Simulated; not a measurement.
# Single-point calculation, with input and output: Al4Cu3

- system: Al4Cu3 (slab, 7 atoms in the cell)
- method: DFT, r2SCAN, plane waves, PAW, no spin polarisation

The structure derives from a Materials Project entry. Figures and captions count atoms from 1; the log counts them from 0 in places.

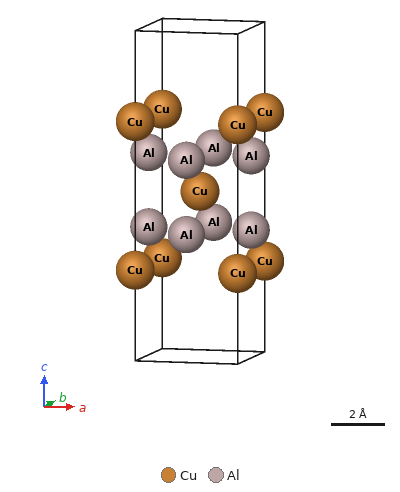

The input geometry (spheres-only view of the cell of the calculation, with the vacuum cut short, seen slightly off an axis). An atom can appear more than once, as a periodic image.

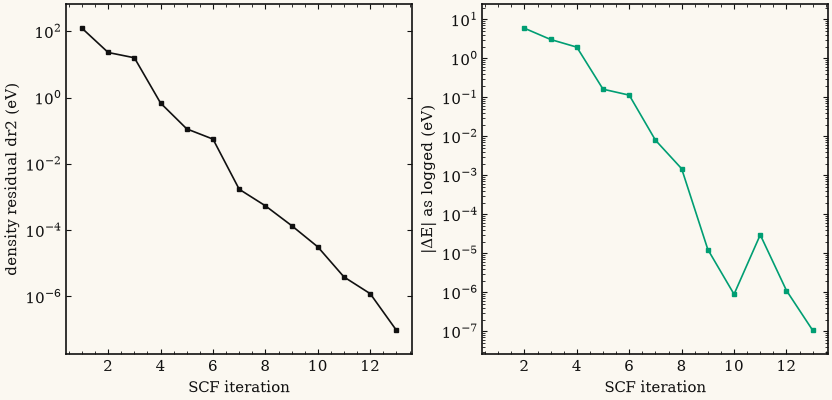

Convergence of the self-consistent field: density residual dr2 and size of the energy change against the SCF iteration. The residual falls at every step.

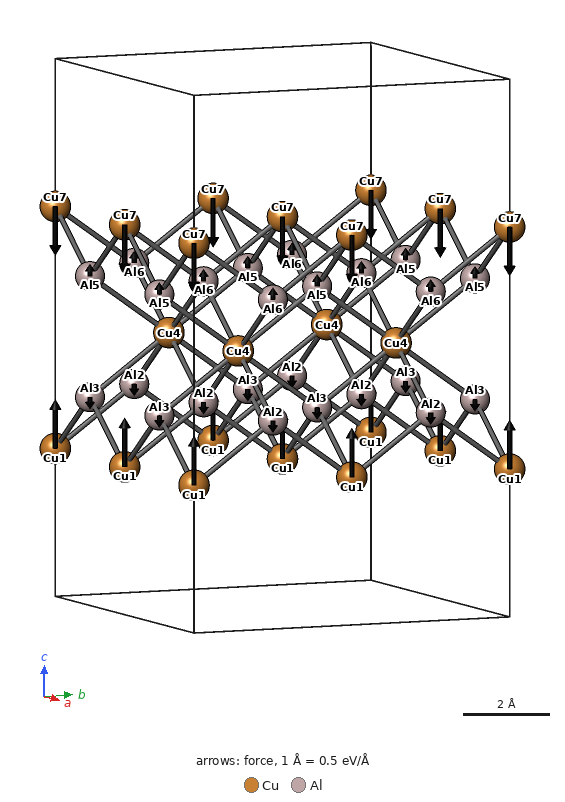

Forces on the atoms as black arrows (ball-and-stick view of the 2 × 2 repeat of the cell, with the vacuum cut short, seen slightly off an axis; atoms are numbered from 1 in the order of the input). The largest act on Cu1, Cu7 (0.59 eV/Å). The geometry is not a stationary point of this energy.

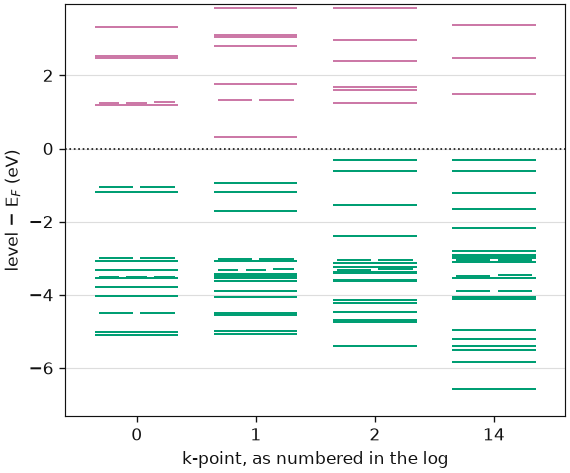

Kohn–Sham levels near the Fermi level (dotted) at the few k-points that the log prints; levels within 0.02 eV of each other stand side by side. The system is metallic on the full mesh.

These pictures come from the run below.

The input
```yaml
crystal:
  lattice:
    - [4.0547150342, 0.0, 0.0]
    - [0.0, 4.0547150342, 0.0]
    - [0.0, 0.0, 20.7339750297]
  atoms:
    - { symbol: Cu, position: [0.0, 0.0, 0.361725139] }
    - { symbol: Al, position: [0.0, 0.5, 0.4308625695] }
    - { symbol: Al, position: [0.5, 0.0, 0.4308625695] }
    - { symbol: Cu, position: [0.5, 0.5, 0.5] }
    - { symbol: Al, position: [0.5, 0.0, 0.5691374305] }
    - { symbol: Al, position: [0.0, 0.5, 0.5691374305] }
    - { symbol: Cu, position: [0.0, 0.0, 0.638274861] }
basis:
  ecutwfc: 500
kpoints:
  mp_grid: { grid: [9, 9, 1] }
hamiltonian:
  xc: r2scan
scf:
  occupations: { method: gaussian, width: 0.1 }
  initial_density: { chi_scale: 0.3 }
output:
  forces: true
  eigenvalues: true
  stress: true
efield:
  axis: 3
  dipole_correction: true
  ramp_width: 0.04
```

Command:
```bash
dft run input.yaml --threads 2 --pin off --max-ram 5120MiB --backend cpu --events-out ev --progress --plain --runs-dir out
```

Log
```
Engine: dft, x86_64-unknown-linux-gnu
Pseudopotentials: kind: paw
Pseudopotential: Cu, paw, valence charge 19, recommended cutoff 500 eV (meta_gga), Cu.paw
Pseudopotential: Al, paw, valence charge 3, recommended cutoff 500 eV (meta_gga), Al.paw
Functional definition: r2SCAN
  parameter k0 = 0.174
  parameter k1 = 0.065
  parameter a1 = 4.9479
  exchange = r2scan_x(k0 = k0, k1 = k1, a1 = a1)
  correlation = r2scan_c
Crystal: 7 atoms, lattice volume = 340.881 Å³
Basis set: ecut = 500 eV, 8755 PW (Γ), exchange–correlation on 120×120×640 points (64 copies of the dense FFT grid, shifted against one another)
Bands: 42, of which v1, the nominal top of the filled ones, is band 35 counted from 1 (34 counted from 0)
Symmetry: 8 space group operations
k-points: 15 of 81
Non-local potential: Cu, projectors of the file, l = 0: 3, l = 1: 2, l = 2: 3, l = 3: 1
Non-local potential: Al, projectors of the file, l = 0: 2, l = 1: 2, l = 2: 1
PAW form: soft (Blöchl's): semilocal exchange-correlation on the pseudo side does not see the compensation charge
PAW frozen core: Cu, regenerated for the run's functional (the file was generated under x = pbe(κ = 0.804, μ = 0.2195149727645171), c = pbe(β = 0.06672455060314922))
PAW frozen core: Al, regenerated for the run's functional (the file was generated under x = pbe(κ = 0.804, μ = 0.2195149727645171), c = pbe(β = 0.06672455060314922))
PAW one-centre angular grid: Cu, 590 points (default); XC on 160 Gauss nodes
PAW one-centre angular grid: Al, 302 points (default); XC on 160 Gauss nodes
Initial density: superposition of atomic densities (chi_scale 0.3, normalization cell, long waves kept (reshape's long-wave potential 0.49 eV rms))
Initial wavefunctions: pseudopotential atomic-orbital guess
Functional: x = r2scan, c = r2scan; τ floored in thin density (d = 2e-4 eV/Å³)
SCF iter   1: F=—  HF=-22063.554314 eV  |F-HF|=—  |Δ(HF+E_count)|=         —  Δρ=1.81e-1  dr2=1.23e2  dr2_τ=3.43e-1  ethr=3.10e-3  p=0.000 e·Å  D=4.39e-14 V/Å  ΔV_dip=-0.00 eV  dr2_dipole=6.34e-8  V_vac-E_F(+/−)=5.56/5.56 eV  ⟨swp⟩=12.8  Hψ=3442  notcnv=0
efield: sawtooth ramp at fractional position 0.9800 (placed from the atoms, in the widest stretch of the axis that holds none; the zero of the levels goes with the place), width 0.0400; the density the first Hamiltonian is built on has a dipole p = 0.000 e·Å; the dipole correction subtracts the counter field D = 4.39e-14 V/Å, which shifts the + side's vacuum level by -0.00 eV against the − side's; the planar-averaged density in the ramp window peaks in size at 4.1e-6 e/Å³
preconditioner: auto → LDOS  [metal: Δε(μ)=0.101 eV  Ē_g=5.548 eV  σ=0.100 eV  W_gap=0.46  n_scr=48 (ndim 8)  ℏωp=13.5 eV  f_vac=0.582  D(μ)=6.39/eV (n_scr^D=40)  β→1.0]
SCF iter   2: F=—  HF=-22057.629294 eV  |F-HF|=—  |Δ(HF+E_count)|=    5.93e0  Δρ=1.04e-1  dr2=2.28e1  dr2_τ=1.07e1  ethr=3.10e-3  p=-0.000 e·Å  D=-1.31e-5 V/Å  ΔV_dip=0.00 eV  dr2_dipole=2.14e-7  V_vac-E_F(+/−)=3.10/3.10 eV  ⟨swp⟩=4.9  Hψ=2025  notcnv=0  defer=26
SCF iter   3: F=—  HF=-22054.580438 eV  |F-HF|=—  |Δ(HF+E_count)|=    3.05e0  Δρ=8.24e-2  dr2=1.58e1  dr2_τ=6.92e-1  ethr=3.10e-3  p=0.000 e·Å  D=2.13e-5 V/Å  ΔV_dip=-0.00 eV  dr2_dipole=2.32e-4  V_vac-E_F(+/−)=3.97/3.98 eV  ⟨swp⟩=4.5  Hψ=1696  notcnv=0  defer=38
SCF iter   4: F=—  HF=-22052.636239 eV  |F-HF|=—  |Δ(HF+E_count)|=    1.94e0  Δρ=1.31e-2  dr2=6.80e-1  dr2_τ=9.20e-2  ethr=3.10e-3  p=0.001 e·Å  D=2.96e-4 V/Å  ΔV_dip=-0.01 eV  dr2_dipole=1.88e-7  V_vac-E_F(+/−)=4.01/4.02 eV  ⟨swp⟩=3.3  Hψ=1399  notcnv=0  defer=29
SCF iter   5: F=—  HF=-22052.798490 eV  |F-HF|=—  |Δ(HF+E_count)|=   1.62e-1  Δρ=6.08e-3  dr2=1.13e-1  dr2_τ=9.35e-3  ethr=9.85e-4  p=0.001 e·Å  D=3.27e-4 V/Å  ΔV_dip=-0.01 eV  dr2_dipole=3.16e-6  V_vac-E_F(+/−)=3.96/3.96 eV  ⟨swp⟩=2.0  Hψ=1030  notcnv=0  defer=32
SCF iter   6: F=—  HF=-22052.912010 eV  |F-HF|=—  |Δ(HF+E_count)|=   1.14e-1  Δρ=4.73e-3  dr2=5.56e-2  dr2_τ=2.89e-4  ethr=1.64e-4  p=0.000 e·Å  D=1.63e-4 V/Å  ΔV_dip=-0.00 eV  dr2_dipole=2.69e-7  V_vac-E_F(+/−)=3.88/3.89 eV  ⟨swp⟩=2.7  Hψ=1046  notcnv=0  defer=32
SCF iter   7: F=—  HF=-22052.904039 eV  |F-HF|=—  |Δ(HF+E_count)|=   7.97e-3  Δρ=7.75e-4  dr2=1.71e-3  dr2_τ=2.30e-5  ethr=8.06e-5  p=0.000 e·Å  D=1.15e-4 V/Å  ΔV_dip=-0.00 eV  dr2_dipole=7.33e-7  V_vac-E_F(+/−)=3.88/3.88 eV  ⟨swp⟩=2.0  Hψ=883  notcnv=0  defer=32
SCF iter   8: F=—  HF=-22052.905521 eV  |F-HF|=—  |Δ(HF+E_count)|=   1.48e-3  Δρ=4.22e-4  dr2=5.41e-4  dr2_τ=2.88e-6  ethr=2.48e-6  p=0.000 e·Å  D=1.10e-4 V/Å  ΔV_dip=-0.00 eV  dr2_dipole=1.79e-6  V_vac-E_F(+/−)=3.87/3.87 eV  ⟨swp⟩=2.0  Hψ=1101  notcnv=0  defer=32
SCF iter   9: F=—  HF=-22052.905533 eV  |F-HF|=—  |Δ(HF+E_count)|=   1.25e-5  Δρ=2.06e-4  dr2=1.37e-4  dr2_τ=5.09e-7  ethr=7.84e-7  p=0.000 e·Å  D=5.98e-6 V/Å  ΔV_dip=-0.00 eV  dr2_dipole=2.87e-6  V_vac-E_F(+/−)=3.87/3.87 eV  ⟨swp⟩=2.0  Hψ=874  notcnv=0  defer=32
SCF iter  10: F=—  HF=-22052.905533 eV  |F-HF|=—  |Δ(HF+E_count)|=   8.92e-7  Δρ=7.96e-5  dr2=3.12e-5  dr2_τ=1.01e-7  ethr=1.99e-7  p=0.000 e·Å  D=4.81e-5 V/Å  ΔV_dip=-0.00 eV  dr2_dipole=1.79e-7  V_vac-E_F(+/−)=3.88/3.88 eV  ⟨swp⟩=2.0  Hψ=810  notcnv=0  defer=32
SCF iter  11: F=—  HF=-22052.905503 eV  |F-HF|=—  |Δ(HF+E_count)|=   2.98e-5  Δρ=2.38e-5  dr2=3.86e-6  dr2_τ=1.75e-8  ethr=4.52e-8  p=0.000 e·Å  D=1.37e-5 V/Å  ΔV_dip=-0.00 eV  dr2_dipole=1.94e-8  V_vac-E_F(+/−)=3.88/3.88 eV  ⟨swp⟩=2.0  Hψ=873  notcnv=0  defer=32
SCF iter  12: F=—  HF=-22052.905504 eV  |F-HF|=—  |Δ(HF+E_count)|=   1.11e-6  Δρ=1.31e-5  dr2=1.21e-6  dr2_τ=5.08e-9  ethr=5.59e-9  p=0.000 e·Å  D=7.36e-6 V/Å  ΔV_dip=-0.00 eV  dr2_dipole=4.09e-9  V_vac-E_F(+/−)=3.88/3.88 eV  ⟨swp⟩=2.1  Hψ=860  notcnv=0  defer=32
SCF iter  13: F=-22052.905504 eV  HF=-22052.905504 eV  |F-HF|=6.37e-8  |Δ(HF+E_count)|=   1.06e-7  Δρ=6.26e-6  dr2=9.51e-8  dr2_τ=9.92e-10  ethr=1.45e-10  p=0.000 e·Å  D=1.94e-6 V/Å  ΔV_dip=-0.00 eV  dr2_dipole=4.27e-11  V_vac-E_F(+/−)=3.88/3.88 eV  ⟨swp⟩=15.6  Hψ=3849  notcnv=0
SCF 1 converged in 13 iterations: F = -22052.905504 eV  dr2 = 9.51e-8
  greatest PAW one-centre occupation: 1.000 electrons in one spin orbital (limit 2), on the Cu atom at site 6 (counted from 0), in its partial waves of l = 0
SCF converged after 13 iterations
Free energy (F): -22052.905504 eV
Harris-Foulkes:  -22052.905504 eV  (|F-HF|=6.37e-8)
Internal energy: -22052.878712 eV  (E = F + TS)
E sigma→0 (E₀):  -22052.892108 eV
Entropy (-TS):   -0.026791 eV (-3.827 meV/atom)
Fermi energy:    0.498403 eV
Dipole field:    D = -0.000005 V/Å  (p = -0.000009 e·Å, saw-weighted, corrected)
Work function:   Φ+ = 3.8843 eV   Φ− = 3.8842 eV
Levels:          The Fermi level and band energies are counted from a zero that moves with the ramp; work functions are not
--- Per-component energies (eV) ---
  E_band       = -2146.623824
  E_kinetic    = 988.079981
  E_local      = -53435.000193  (includes V_loc(G=0)·N_el)
  E_nonlocal   = 1221.546710
  E_hartree    = 25511.919878
  E_xc         = -393.408640
  E_vxc        = -493.622396  (∫ρ·V_xc dr)
  E_paw        = -6925.334043  (= ΣΔE_a)
  E_vpaw       = -1484.572834  (= ΣTr[D̂ρ^β])
  E_aug_tail   = 0.000442  (compensation charges beyond the density's cutoff)
  E_vtau       = 33.076408  (kinetic-family band-sum trace: ∫τ·v_τ [+ j·A + Jᵃ·Aᵃ] dr)
  E_efield     = 0.000000  (sawtooth field / dipole correction)
  E_vefield    = 0.000000  (∫n·V_field dr)
  E_ewald      = 10980.460909
  E_core_change = -1.143756  (= ΣΔE_core)
  E_smearing   = -0.026791  (= −TS)
  E_closure    = 0.000000  (closes the sum)
  Σ components = -22052.905504   (vs F -22052.905504, Δ=0.00e0)
--- Forces (eV/Å), atoms counted from 1 ---
  atom   1  Cu     0.00000000     0.00000000     0.58689900
  atom   2  Al     0.00000000     0.00000000    -0.14592306
  atom   3  Al     0.00000000     0.00000000    -0.14592306
  atom   4  Cu    -0.00000000     0.00000000     0.00001493
  atom   5  Al    -0.00000000     0.00000000     0.14592838
  atom   6  Al     0.00000000     0.00000000     0.14592838
  atom   7  Cu     0.00000000     0.00000000    -0.58690133
  max |Σ_I F_I| component: 2.33e-5 eV/Å
--- Stress (GPa, compression-positive) ---
       -0.452533       0.000000       0.000000
        0.000000      -0.452533       0.000000
        0.000000       0.000000      -1.188672
  P = ⅓ Tr σ = -0.6979 GPa (-6.979 kbar)
--- Band table (eV; the first three rows and the last of 15) ---
  k-point 0: bands = ["-117.2235", "-116.1666", "-116.1666", "-73.0157", "-73.0157", "-73.0066", "-72.0251", "-72.0251", "-71.9844", "-71.9844", "-71.9844", "-71.9844", "-9.5903", "-7.5718", "-4.5955", "-4.5106", "-3.9984", "-3.9984", "-3.5301", "-3.3008", "-3.0445", "-3.0191", "-3.0127", "-3.0127", "-2.8304", "-2.8104", "-2.8104", "-2.5800", "-2.5005", "-2.4961", "-0.6994", "-0.5407", "-0.5407", "1.6915", "1.7455", "1.7455", "1.7631", "2.9646", "3.0178", "3.8288", "4.4732", "4.4963"]
  k-point 1: bands = ["-117.2235", "-116.1666", "-116.1666", "-73.0157", "-73.0157", "-73.0066", "-72.0251", "-72.0251", "-71.9845", "-71.9845", "-71.9844", "-71.9844", "-9.4748", "-7.4662", "-4.5734", "-4.4901", "-4.0450", "-3.9876", "-3.5640", "-3.3853", "-3.1231", "-3.0504", "-2.9806", "-2.9362", "-2.8157", "-2.8126", "-2.8065", "-2.5902", "-2.5107", "-2.5105", "-1.1999", "-0.6829", "-0.4332", "0.8042", "1.8218", "1.8349", "2.2606", "3.2944", "3.5552", "3.5999", "4.3517", "4.5833"]
  k-point 2: bands = ["-117.2235", "-116.1666", "-116.1666", "-73.0158", "-73.0157", "-73.0066", "-72.0251", "-72.0251", "-71.9845", "-71.9845", "-71.9844", "-71.9844", "-9.1309", "-7.1555", "-4.8874", "-4.2509", "-4.1959", "-3.9599", "-3.7244", "-3.6354", "-3.1211", "-3.0938", "-2.9122", "-2.8738", "-2.8186", "-2.8077", "-2.7349", "-2.6187", "-2.5475", "-2.5362", "-1.8843", "-1.0528", "-0.1188", "0.1856", "1.7524", "2.0972", "2.1680", "2.8957", "3.4537", "4.3393", "4.7373", "4.8934"]
  k-point 14: bands = ["-117.2235", "-116.1666", "-116.1666", "-73.0158", "-73.0158", "-73.0066", "-72.0251", "-72.0251", "-71.9845", "-71.9845", "-71.9845", "-71.9845", "-6.0787", "-5.3450", "-5.0090", "-4.9050", "-4.7089", "-4.4710", "-3.6290", "-3.5499", "-3.4071", "-3.3996", "-3.0480", "-2.9741", "-2.9669", "-2.5908", "-2.5463", "-2.5458", "-2.5001", "-2.4649", "-2.4183", "-2.3034", "-1.6645", "-1.1578", "-0.7260", "-0.1086", "0.1741", "1.9844", "2.9758", "3.8806", "4.6569", "4.6752"]
```

Summary

- outcome: converged
- electrons treated: 69
- free energy: −22052.9055 eV
- Fermi energy: 0.498 eV
- gap on the k-point mesh: none (metallic)
- largest force (length of the vector): 0.587 eV/Å
- hardware: 2 threads of Intel Xeon (Sapphire Rapids), 64 GiB of memory available, shared host
- wall time: 24 s (CPU time 43 s)
- peak memory: 1.1 GiB

Remarks

Settings chosen away from the usual ones: scf.initial_density.chi_scale set to 0.3.
